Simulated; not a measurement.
Run report: TiO2, band-structure calculation

System: TiO2 (12 atoms in the cell).
Method: DFT LDA, scalar-relativistic, plane waves, PAW, no spin polarisation.

The structure derives from a Materials Project entry.

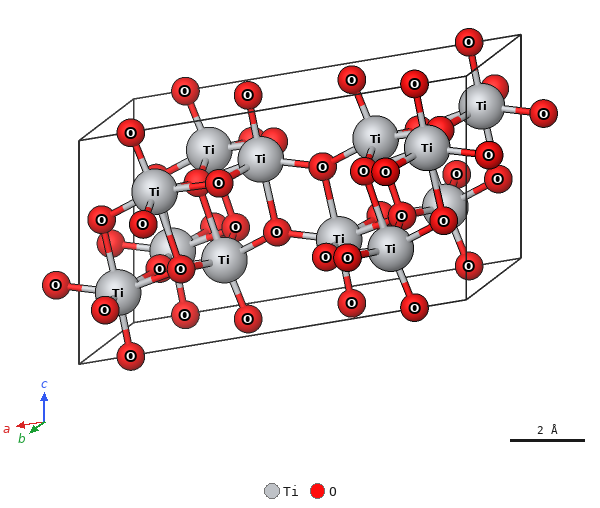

Figure 1. The structure as given in the input (ball-and-stick view of the cell 2 times as large as that of the calculation, set on its symmetry axes, seen at an oblique angle; bonded neighbours outside the cell are drawn too). Near neighbours in the crystal (not all of them lie inside the picture): Ti has 6 O at 1.75 to 2.27 Å; O has 3 Ti at 1.84 to 2.10 Å; O has 2 Ti at 1.75 to 1.83 Å; O has 4 Ti at 1.93 to 2.27 Å.

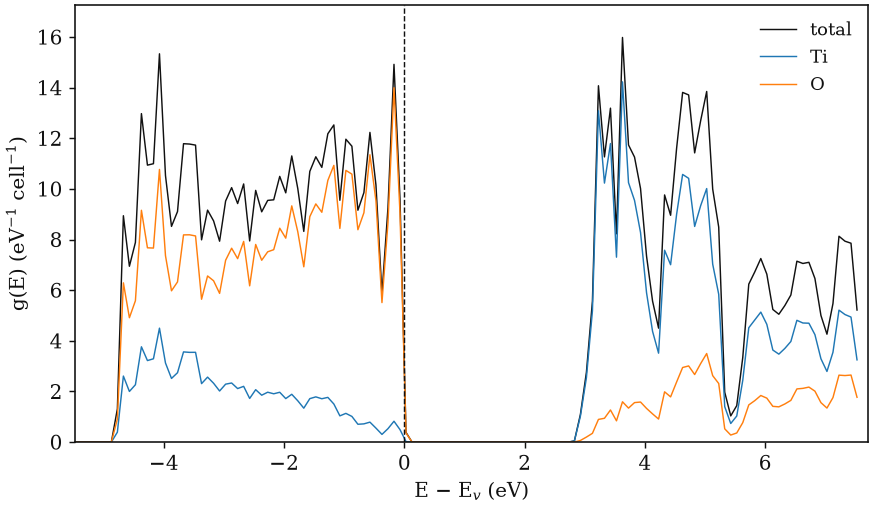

Figure 2. Density of states (projected on Löwdin-orthogonalised atomic shells), with energies from the valence-band top. There is a gap of 2.85 eV on the k-point mesh.

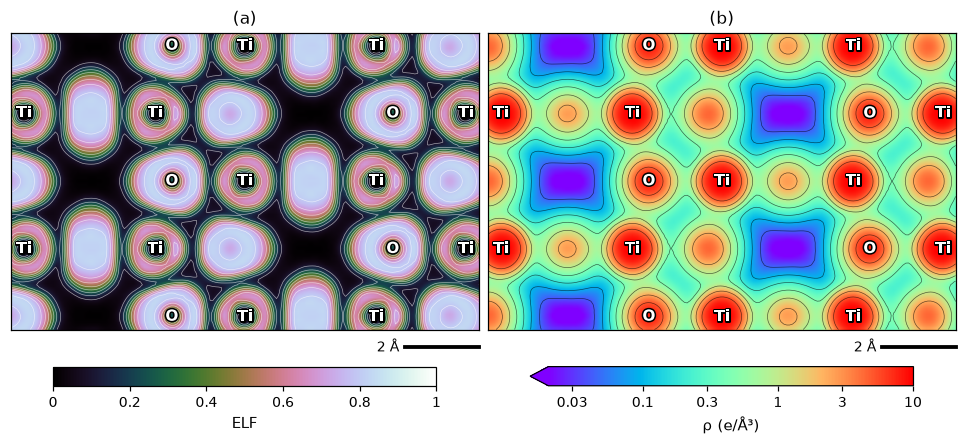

Figure 3. (a) ELF; (b) valence pseudo-density on the (001) plane of the conventional cell. The section cuts through Ti and O sites. Ti–O (1.90 Å): ρ is about 0.81 e/Å³ halfway; the ELF is about 0.25 at the midpoint. Ti–O (1.90 Å): the density is about 0.81 e/Å³ at the midpoint; the ELF is about 0.25 at the midpoint. Ti–O (1.99 Å): ρ at the midpoint is about 0.66 e/Å³; the ELF is about 0.20 at the midpoint. Away from the nuclei the density in this plane falls to 0.02 e/Å³ at its lowest. The strong features right at Ti lie inside the PAW spheres (semicore, d or f shells) and say nothing about bonding. The fields are those of the smooth PAW valence density.

The input and output of the run follow.

Input
```yaml
crystal:
  lattice:
    - [6.0310278188, -1.8491327332, 0.0008327902]
    - [6.0310278188, 1.8491327332, 0.0008327902]
    - [-1.8890683236, 0.0, 6.1898704646]
  atoms:
    - { symbol: Ti, position: [0.8047501083, 0.8047501083, 0.7151374684] }
    - { symbol: Ti, position: [0.1009785203, 0.1009785203, 0.7082242395] }
    - { symbol: Ti, position: [0.1952498917, 0.1952498917, 0.2848625316] }
    - { symbol: Ti, position: [0.8990214797, 0.8990214797, 0.2917757605] }
    - { symbol: O, position: [0.0584403336, 0.0584403336, 0.3703070376] }
    - { symbol: O, position: [0.6382019478, 0.6382019478, 0.7047910453] }
    - { symbol: O, position: [0.1338552186, 0.1338552186, 0.0034857318] }
    - { symbol: O, position: [0.9415596664, 0.9415596664, 0.6296929624] }
    - { symbol: O, position: [0.7364697462, 0.7364697462, 0.3496623159] }
    - { symbol: O, position: [0.8661447814, 0.8661447814, 0.9965142682] }
    - { symbol: O, position: [0.2635302538, 0.2635302538, 0.6503376841] }
    - { symbol: O, position: [0.3617980522, 0.3617980522, 0.2952089547] }
basis:
  ecutwfc: 420
kpoints:
  mp_grid: { grid: [6, 6, 4] }
  band_path:
    path:
      - [[0.0, 0.0, 0.0], [-0.27568812, 0.27568812, 0.0]]
      - [[-0.72431188, -0.27568812, 0.0], [-0.5, -0.5, 0.0], [0.0, 0.0, 0.0], [-0.5, -0.5, 0.5], [-0.73828091, -0.26171909, 0.5]]
      - [[-0.26171909, 0.26171909, 0.5], [0.0, 0.0, 0.5], [0.0, 0.0, 0.0]]
      - [[-0.5, 0.0, 0.5], [0.0, 0.0, 0.0], [-0.5, 0.0, 0.0]]
    npoints: 10
hamiltonian:
  xc: lda
scf:
  occupations: { method: gaussian, width: 0.02 }
  n_extra_bands: 30
output:
  forces: true
  stress: true
  eigenvalues: true
  populations: true
  dos: { projected: true, de: 0.02, nscf_kmesh: { grid: [9, 9, 6] } }
  bader: false
  write_density: true
  write_potential: true
  elf: true
  volumetric_format: npy
```

Launch command:
```bash
dft run input.yaml --threads 4 --pin off --max-ram 10240MiB --backend cpu --events-out ev --progress --plain --runs-dir out
```

The program's output
```
scf.n_extra_bands = 30 over 48 filled bands (N_el = 96.0): the run solves 78 bands
Engine: dft, x86_64-unknown-linux-gnu
Pseudopotentials: kind: paw
Pseudopotential: Ti, paw, valence charge 12, recommended cutoff 420 eV (normal), Ti.paw
Pseudopotential: O, paw, valence charge 6, recommended cutoff 420 eV (normal), O.paw
Functional definition: SPW92
  exchange = slater_x
  correlation = pw_c
Crystal: 12 atoms, lattice volume = 138.067 Å³
Basis set: ecut = 420 eV, 2707 PW (Γ)
Bands: 78, of which v1, the nominal top of the filled ones, is band 48 counted from 1 (47 counted from 0)
Symmetry: 4 space group operations
Space group: C2/m (ITA 12), of the structure as read, at distance tolerance 5.2e-5 Å
k-points: 47 of 144
Non-local potential: Ti, projectors of the file, l = 0: 3, l = 1: 2, l = 2: 3, l = 3: 1
Non-local potential: O, projectors of the file, l = 0: 2, l = 1: 2, l = 2: 1
PAW form: soft (Blöchl's): semilocal exchange-correlation on the pseudo side does not see the compensation charge
PAW frozen core: Ti, regenerated for the run's functional, and the local potential with it (the file was generated under x = pbe(κ = 0.804, μ = 0.2195149727645171), c = pbe(β = 0.06672455060314922))
PAW frozen core: O, regenerated for the run's functional, and the local potential with it (the file was generated under x = pbe(κ = 0.804, μ = 0.2195149727645171), c = pbe(β = 0.06672455060314922))
PAW one-centre angular grid: Ti, 590 points (default); XC on 64 Gauss nodes
PAW one-centre angular grid: O, 110 points (default); XC on 64 Gauss nodes
Initial density: superposition of atomic densities (neutral atoms: chi_scale 0, normalization atom), corrected by the library's trained network
Initial wavefunctions: pseudopotential atomic-orbital guess
Functional: x = slater, c = lda
SCF iter   1: F=—  HF=-14260.976524 eV  |F-HF|=—  |Δ(HF+E_count)|=         —  Δρ=2.25e-2  dr2=6.56e-1  ethr=1.77e-3  ⟨swp⟩=5.7  Hψ=13947  notcnv=0  defer=662
preconditioner: auto → Resta (q_TF=auto, 2.568 Å⁻¹)  ε∞=4.5  [insulator: Δε(μ)=2.600 eV  Ē_g=13.431 eV  σ=0.020 eV  W_gap=1.00  n_scr=38 (ndim 8)  ℏωp=25.3 eV  f_vac=0.122  D(μ)=0.00/eV (n_scr^D=0)  ε∞_Penn≈4.5]
SCF iter   2: F=—  HF=-14260.886214 eV  |F-HF|=—  |Δ(HF+E_count)|=   9.03e-2  Δρ=1.39e-2  dr2=2.15e-1  ethr=6.83e-4  ⟨swp⟩=2.9  Hψ=5942  notcnv=0  defer=1096
SCF iter   3: F=—  HF=-14260.845469 eV  |F-HF|=—  |Δ(HF+E_count)|=   4.07e-2  Δρ=3.72e-3  dr2=1.20e-2  ethr=2.24e-4  ⟨swp⟩=2.0  Hψ=4013  notcnv=0  defer=1096
SCF iter   4: F=—  HF=-14260.842291 eV  |F-HF|=—  |Δ(HF+E_count)|=   3.18e-3  Δρ=1.17e-3  dr2=1.65e-3  ethr=1.25e-5  ⟨swp⟩=2.0  Hψ=4876  notcnv=0  defer=1096
SCF iter   5: F=—  HF=-14260.842005 eV  |F-HF|=—  |Δ(HF+E_count)|=   2.86e-4  Δρ=4.48e-4  dr2=2.03e-4  ethr=1.72e-6  ⟨swp⟩=2.0  Hψ=3932  notcnv=0  defer=1096
SCF iter   6: F=—  HF=-14260.841983 eV  |F-HF|=—  |Δ(HF+E_count)|=   2.14e-5  Δρ=1.24e-4  dr2=2.13e-5  ethr=2.12e-7  ⟨swp⟩=2.0  Hψ=3640  notcnv=0  defer=1096
SCF iter   7: F=—  HF=-14260.841949 eV  |F-HF|=—  |Δ(HF+E_count)|=   3.41e-5  Δρ=6.23e-5  dr2=6.11e-6  ethr=2.21e-8  ⟨swp⟩=2.3  Hψ=4695  notcnv=0  defer=1096
SCF iter   8: F=—  HF=-14260.841949 eV  |F-HF|=—  |Δ(HF+E_count)|=   2.39e-7  Δρ=3.20e-5  dr2=1.39e-6  ethr=6.37e-9  ⟨swp⟩=2.0  Hψ=3833  notcnv=0  defer=1096
SCF iter   9: F=-14260.841949 eV  HF=-14260.841949 eV  |F-HF|=1.85e-8  |Δ(HF+E_count)|=   1.73e-7  Δρ=7.29e-6  dr2=8.93e-8  ethr=1.04e-10  ⟨swp⟩=15.1  Hψ=26663  notcnv=0
SCF 1 converged in 9 iterations: F = -14260.841949 eV  dr2 = 8.93e-8
  greatest PAW one-centre occupation: 0.999 electrons in one spin orbital (limit 2), on the Ti atom at site 3 (counted from 0), in its partial waves of l = 0
NSCF: frozen V_eff on 94 k-points
NSCF: frozen V_eff on 140 k-points
SCF converged after 9 iterations
Free energy (F): -14260.841949 eV
Harris-Foulkes:  -14260.841949 eV  (|F-HF|=1.85e-8)
Internal energy: -14260.841949 eV  (E = F + TS)
E sigma→0 (E₀):  -14260.841949 eV
Fermi energy:    7.939320 eV
--- Per-component energies (eV) ---
  E_band       = -947.688077
  E_kinetic    = 2491.586537
  E_local      = -7863.602419  (includes V_loc(G=0)·N_el)
  E_nonlocal   = 425.958600
  E_hartree    = 3101.892180
  E_xc         = -971.225121
  E_vxc        = -1238.415897  (∫ρ·V_xc dr)
  E_paw        = -5164.432215  (= ΣΔE_a)
  E_vpaw       = -967.022644  (= ΣTr[D̂ρ^β])
  E_aug_tail   = 0.020505  (compensation charges beyond the density's cutoff)
  E_ewald      = -6283.119189
  E_core_change = 2.079173  (= ΣΔE_core)
  E_smearing   = -0.000000  (= −TS)
  E_closure    = -0.000000  (closes the sum)
  Σ components = -14260.841949   (vs F -14260.841949, Δ=0.00e0)
--- Forces (eV/Å), atoms counted from 1 ---
  atom   1  Ti     0.00026573     0.00000000     0.00298647
  atom   2  Ti     0.00001803    -0.00000000     0.00213911
  atom   3  Ti    -0.00026573    -0.00000000    -0.00298647
  atom   4  Ti    -0.00001803     0.00000000    -0.00213911
  atom   5  O     -0.00102498    -0.00000000     0.00118315
  atom   6  O     -0.00010330     0.00000000     0.00002998
  atom   7  O      0.00042176     0.00000000     0.00017386
  atom   8  O      0.00102498     0.00000000    -0.00118315
  atom   9  O      0.00013817     0.00000000     0.00035790
  atom  10  O     -0.00042176    -0.00000000    -0.00017386
  atom  11  O     -0.00013817    -0.00000000    -0.00035790
  atom  12  O      0.00010330    -0.00000000    -0.00002998
  max |Σ_I F_I| component: 1.42e-19 eV/Å
--- Stress (GPa, compression-positive) ---
       -0.004462       0.000000       0.003828
        0.000000      -0.014961       0.000000
        0.003828       0.000000      -0.017037
  P = ⅓ Tr σ = -0.0122 GPa (-0.122 kbar)
--- Band table (eV; the first three rows and the last of 47) ---
  k-point 0: bands = ["-48.7504", "-48.7322", "-48.6526", "-48.6437", "-25.5805", "-25.5243", "-25.4944", "-25.3746", "-25.3291", "-25.3245", "-25.3103", "-25.2694", "-25.2211", "-25.2190", "-25.2006", "-25.1981", "-10.8452", "-10.0313", "-9.6195", "-9.4574", "-9.3416", "-9.2282", "-8.8906", "-8.7783", "2.1092", "2.1390", "2.4143", "2.4636", "2.9018", "3.1876", "3.2303", "3.3221", "3.5555", "3.9419", "4.4246", "4.4737", "4.5439", "5.0690", "5.0947", "5.1630", "5.1924", "5.2464", "5.5788", "5.6943", "5.7308", "5.7766", "6.1863", "6.3171", "9.3658", "9.7538", "10.0011", "10.0486", "10.0694", "10.5547", "11.1716", "11.3427", "11.4196", "11.5232", "11.6602", "11.9316", "12.0726", "12.6305", "12.9726", "13.1166", "13.1959", "13.4118", "13.4723", "13.5613", "14.2329", "17.5683", "17.6984", "18.3592", "18.6304", "20.8339", "20.9108", "22.4393", "22.4982", "23.2098"]
  k-point 1: bands = ["-48.7499", "-48.7325", "-48.6531", "-48.6433", "-25.5763", "-25.5246", "-25.4740", "-25.3773", "-25.3283", "-25.3247", "-25.3062", "-25.2960", "-25.2230", "-25.2220", "-25.1992", "-25.1955", "-10.7901", "-10.0509", "-9.6683", "-9.4668", "-9.3090", "-9.2247", "-8.9214", "-8.7681", "2.0718", "2.1518", "2.3681", "2.4068", "3.0411", "3.1841", "3.2154", "3.5017", "3.6366", "3.6670", "4.4550", "4.6396", "4.7284", "4.8867", "4.9552", "5.1344", "5.3317", "5.3398", "5.4702", "5.6171", "5.7555", "5.8862", "6.1154", "6.1542", "9.4243", "9.8031", "9.9743", "10.0376", "10.1347", "10.4988", "11.0332", "11.3105", "11.3278", "11.5264", "11.8297", "11.9207", "12.2028", "12.2488", "12.9655", "13.0338", "13.1526", "13.3002", "13.8489", "14.0144", "14.3052", "16.6674", "17.7322", "18.4523", "19.2916", "20.6084", "21.5391", "21.7339", "22.6298", "22.9258"]
  k-point 2: bands = ["-48.7494", "-48.7329", "-48.6535", "-48.6430", "-25.5766", "-25.5245", "-25.4252", "-25.3756", "-25.3664", "-25.3272", "-25.3252", "-25.2870", "-25.2247", "-25.2246", "-25.1981", "-25.1933", "-10.7287", "-10.0763", "-9.7067", "-9.4795", "-9.2871", "-9.2206", "-8.9494", "-8.7581", "2.0207", "2.1358", "2.3444", "2.3997", "3.1119", "3.1811", "3.2599", "3.4496", "3.8969", "3.9142", "4.1250", "4.4838", "4.7386", "4.8752", "4.8975", "5.1672", "5.2295", "5.5013", "5.5281", "5.7738", "5.8080", "5.8691", "5.9194", "6.0785", "9.5081", "9.7863", "9.9432", "10.1111", "10.1240", "10.4059", "11.1120", "11.1253", "11.2927", "11.5169", "11.8118", "11.8957", "11.9483", "12.5074", "12.9449", "13.0395", "13.1191", "13.1793", "14.1595", "14.2855", "14.6774", "15.8407", "17.7009", "18.3611", "20.2677", "20.4962", "21.0870", "22.1417", "22.2076", "22.4169"]
  k-point 46: bands = ["-48.7471", "-48.7339", "-48.6539", "-48.6440", "-25.5309", "-25.4648", "-25.4229", "-25.3821", "-25.3509", "-25.3371", "-25.3271", "-25.3189", "-25.2631", "-25.2378", "-25.2248", "-25.1944", "-10.5087", "-10.1367", "-9.5856", "-9.5591", "-9.4940", "-9.2148", "-8.8778", "-8.8599", "2.2286", "2.3092", "2.4450", "2.5334", "2.6997", "2.9754", "3.0096", "3.7267", "3.8308", "3.9179", "4.4245", "4.4395", "4.7082", "4.7574", "5.0066", "5.2623", "5.2627", "5.2679", "5.3157", "5.3864", "5.5758", "6.1598", "6.2791", "6.3304", "9.6588", "9.8000", "9.9265", "10.0979", "10.1701", "10.2509", "11.0042", "11.2933", "11.3293", "11.3590", "11.9821", "12.0708", "12.0751", "12.1075", "12.2785", "12.4977", "13.4110", "13.6413", "14.3325", "14.4541", "15.1505", "15.8218", "16.7827", "18.6155", "19.5774", "20.8346", "21.5011", "21.6726", "22.3343", "22.4946"]
--- Löwdin populations: 12 sites ---
  site symbol       q [e]
     0     Ti     10.7316
     1     Ti     10.7173
     2     Ti     10.7316
     3     Ti     10.7173
     4      O      6.6027
     5      O      6.6132
     6      O      6.5112
     7      O      6.6027
     8      O      6.6627
     9      O      6.5112
    10      O      6.6627
    11      O      6.6132
  spilling = 0.003362 (of n_electrons = 96.000000)
```

File populations.tsv
```
# site	symbol	l	j	q
# orbitals = lowdin
# n_electrons = 96.000000
# spilling = 0.003362
0	Ti	0_3S	-	1.926956
0	Ti	0_4S	-	0.441343
0	Ti	1_3P	-	5.980555
0	Ti	2_3D	-	2.382735
1	Ti	0_3S	-	1.926810
1	Ti	0_4S	-	0.442151
1	Ti	1_3P	-	5.982189
1	Ti	2_3D	-	2.366143
2	Ti	0_3S	-	1.926956
2	Ti	0_4S	-	0.441343
2	Ti	1_3P	-	5.980555
2	Ti	2_3D	-	2.382735
3	Ti	0_3S	-	1.926810
3	Ti	0_4S	-	0.442151
3	Ti	1_3P	-	5.982189
3	Ti	2_3D	-	2.366143
4	O	0_2S	-	1.731968
4	O	1_2P	-	4.870763
5	O	0_2S	-	1.735411
5	O	1_2P	-	4.877763
6	O	0_2S	-	1.739996
6	O	1_2P	-	4.771156
7	O	0_2S	-	1.731968
7	O	1_2P	-	4.870763
8	O	0_2S	-	1.733798
8	O	1_2P	-	4.928874
9	O	0_2S	-	1.739996
9	O	1_2P	-	4.771156
10	O	0_2S	-	1.733798
10	O	1_2P	-	4.928874
11	O	0_2S	-	1.735411
11	O	1_2P	-	4.877763
```

Key numbers

| quantity | value |
| --- | --- |
| outcome | converged |
| space group (tolerance 0.01 Å) | C2/m (12) |
| electrons treated | 96 |
| free energy | −14260.8419 eV |
| Fermi energy | 7.939 eV |
| gap on the k-point mesh | 2.85 eV |
| gap on the band path | 2.84 eV |
| pressure | −0.01 GPa |
| largest force (length of the vector) | 0.003 eV/Å |
| hardware | 4 threads of Intel Xeon (Granite Rapids), 64 GiB of memory available, shared host |
| wall time | 18 s (CPU time 68 s) |
| peak memory | 1.2 GiB |
